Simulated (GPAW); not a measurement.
# S K edges of 7 compounds: what sets the onset?

Does the rising S K edge follow the band gap or the bond length? All spectra come from one set-up (GPAW, LDA, full core hole (charged cell), supercells with 5.6 to 7.0 Å between holes, Gaussian full width 0.9 eV up to 4 eV, rising linearly to 3.5 eV at 25 eV, without spin-orbit coupling).

The database entry behind the starting cell differs from later determinations by our own check (about 0.15 % long), so it need not match the best structure at ambient conditions.

## Step 1: The compounds, by rising edge

| crystal | nearest neighbours | gap on the mesh (eV) | own zero (eV) | rising edge (eV) | area from −2 to 6 eV about the zero | first maximum above the zero (eV) |
| --- | --- | --- | --- | --- | --- | --- |
| HfS2 (P-3m1) | 3 Hf at 2.54 Å | 1.03 | 2456.4 | 2457.1 | 6.2 | 2.1 |
| Na2S (Fm-3m) | 8 Na at 2.83 Å | 2.24 | 2456.1 | 2457.8 | 6.2 | 2.3 |
| NaYS2 (R-3m) | 3 Y at 2.74 Å and 3 Na at 2.91 Å | 2.16 | 2457.0 | 2457.8 | 6.9 | 1.1 |
| Al2CdS4 (I-4) | 1 Al at 2.35 Å, 1 Al at 2.36 Å and 1 Cd at 2.41 Å | 2.38 | 2457.2 | 2458.2 | 7.3 | 1.9 |
| BaCu2S2 (I4/mmm) | 4 Cu at 2.39 Å | 0.38 | 2457.2 | 2458.4 | 8.1 | 4.1 |
| CaS (Oldhamite, Fm-3m) | 6 Ca at 2.84 Å | 2.63 | 2456.9 | 2458.5 | 6.9 | 3.6 |
| Ag3SI (Pm-3m) | 6 Ag at 2.44 Å | 0.73 | 2457.0 | 2458.8 | 8.0 | 4.6 |

The rising edge is where the scaled intensity first reaches 0.6 (total-energy differences plus the lowest empty eigenvalue of the charged cell, less 16.8 eV, the free-atom term for the hole's spin). Curves have a mean of 1 over their first 20 eV. LDA lowers all energies by about 9 eV against PBE.

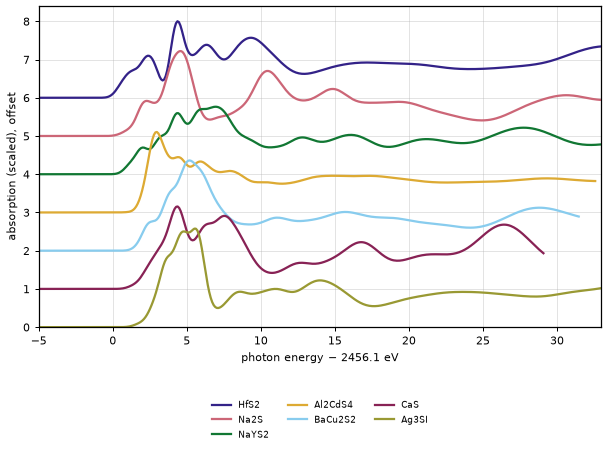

The S K edges, lowest rising edge at the top.

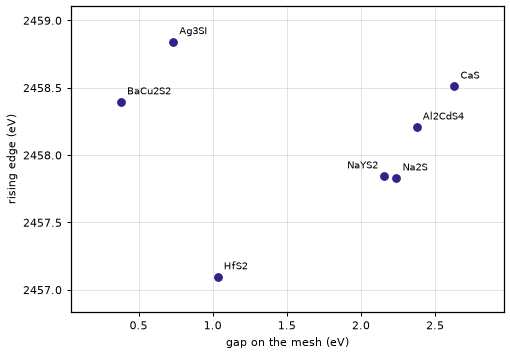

Rising edge against the computed gap.

## Step 2: Reading

The rising edge spans 1.7 eV, from HfS2 (P-3m1) to Ag3SI (Pm-3m). Its correlation with the gap is weak (r = -0.08, slope -0.05 eV per eV), and that with the nearest distance weak (r = -0.20). The zeros themselves follow the gap with a slope of -0.07 (r = -0.15). The curves also reach 0.6 at different heights above their zeros (0.7 to 1.8 eV), depending on how much absorber p character the lowest empty bands hold. Predicting each rising edge from a line through the other rows misses by 0.6 eV on average, against 0.5 eV for the others' mean, so the gap is little or no better a guide than the mean. Farthest from the straight line in the gap is HfS2 (P-3m1) (-1.0 eV). With 7 compounds this is a sample, not a law.

 Lifetime broadening is put in by hand, and intensities beyond about 20 eV depend on it. Meshes are coarse enough for small ripples in HfS2 (P-3m1), Na2S (Fm-3m), NaYS2 (R-3m), Al2CdS4 (I-4), BaCu2S2 (I4/mmm), CaS (Oldhamite, Fm-3m) and Ag3SI (Pm-3m). Some cells keep the holes under 6.5 Å apart, so shapes are probably not fully converged. The structures are entries of the Crystallography Open Database and the Materials Project (computed), used as given.

Measured cost of this study's runs, whether or not they are used above (GPAW, LDA), on shared hosts:

| run | formula | atoms | k-mesh | cutoff | spectrum's k-mesh | empty bands | core hole | hardware | runs | wall time |
| --- | --- | --- | --- | --- | --- | --- | --- | --- | --- | --- |
| SCF | HfS2 | 3 to 9 | 3×3×3 to 8×8×4 | 430 eV | – | – | – | 4 MPI ranks of Intel Xeon Platinum 8375C at 2.90GHz (Ice Lake) | 3 | 7.5 to 30 s each |
| core-level spectrum | HfS2 | 9 | 4×4×4 | 430 eV | 5×5×5 | 142 | FCH | 4 MPI ranks of Intel Xeon Platinum 8375C at 2.90GHz (Ice Lake) | 1 | 2.9 min |
| SCF | CaS; Ag3SI | 2 to 12 | 3×3×3 to 8×8×8 | 430 eV | – | – | – | 4 MPI ranks of Arm Neoverse V2 | 5 | 3.2 to 23 s each |
| core-level spectrum | CaS; Ag3SI | 10 to 12 | 3×3×3 to 4×4×4 | 430 eV | 4×4×4 to 5×5×5 | 142 to 167 | FCH | 4 MPI ranks of Arm Neoverse V2 | 2 | 1.8 to 3.9 min each |
| SCF | Na2S; NaYS2 | 3 to 12 | 3×3×2 to 7×7×7 | 500 eV | – | – | – | 4 MPI ranks of Arm Neoverse V1 | 4 | 5.4 to 73 s each |
| core-level spectrum | Na2S; NaYS2 | 12 | 3×3×2 to 3×3×3 | 500 eV | 3×3×3 to 4×4×4 | 169 to 178 | FCH | 4 MPI ranks of Arm Neoverse V1 | 2 | 2 to 3.4 min each |
| SCF | Al2CdS4 | 7 | 4×4×4 | 430 eV | – | – | – | 4 MPI ranks of Intel Xeon Platinum 8488C (Sapphire Rapids) | 2 | 17 to 18 s each |
| core-level spectrum | Al2CdS4 | 7 | 4×4×4 | 430 eV | 4×4×4 | 98 | FCH | 4 MPI ranks of Intel Xeon Platinum 8488C (Sapphire Rapids) | 1 | 53 s |
| SCF | BaCu2S2 | 5 to 20 | 2×2×2 to 9×9×9 | 430 eV | – | – | – | 4 MPI ranks of Arm Neoverse N1 | 3 | 98 s to 1.9 min each |
| core-level spectrum | BaCu2S2 | 20 | 3×2×2 | 430 eV | 3×3×3 | 231 | FCH | 4 MPI ranks of Arm Neoverse N1 | 1 | 11 min |

[Hosts, paths, dates, database ids (printed as entryN), source tags and the programs' standing remarks are cut or masked in the printed files.]
